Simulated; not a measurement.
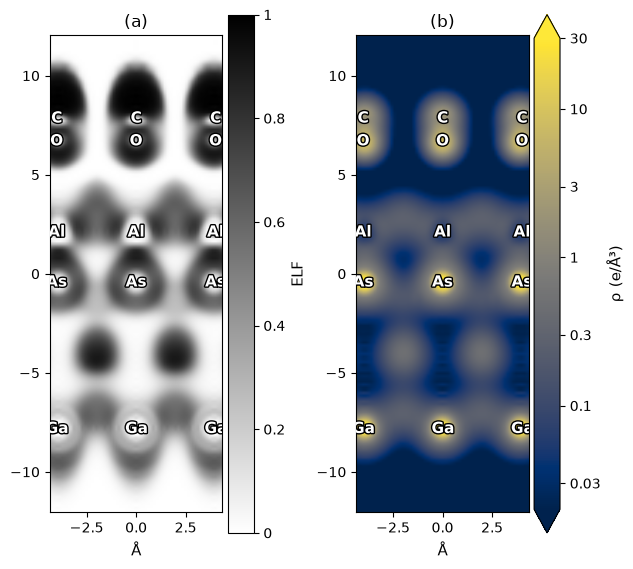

Al2Ga2As4CO (slab). (a) ELF; (b) valence pseudo-density on the (010) plane of the calculation cell, a cut from vacuum to vacuum.

A point of a scan over the structure, not its minimum; not relaxed (largest force 1.5 eV/Å); PAW files of the earlier set (soft_1).

The calculation used DFT PBE+D3(BJ), scalar-relativistic, plane waves, PAW.

> What do the fields say about this system?

- The plane passes through Ga, As, Al, O and C nuclei.
- C–O (1.15 Å): ρ at the midpoint is about 4 e/Å³; the ELF peaks at about 0.85 between the atoms.
- Al–As (2.52 Å): ρ is about 0.42 e/Å³ halfway; the ELF peaks at about 0.90 between the atoms.
- The density dies away to nearly zero in the vacuum.
- The ELF also peaks beside O, away from the bonds: lone-pair regions.
- The features right at Ga lie inside the PAW spheres, where the map follows smoothed inner orbitals and isn't to be read closely.

> Does the calculation give a band gap?

It is gapless in this calculation (a metal or semimetal).

Time and hardware: the PBE+D3(BJ) single point behind this (10 atoms in its input) took 2.6 min of wall time on one thread of Arm Neoverse N1, with a peak memory of 0.66 GiB. The host was shared, and the program was a development build.
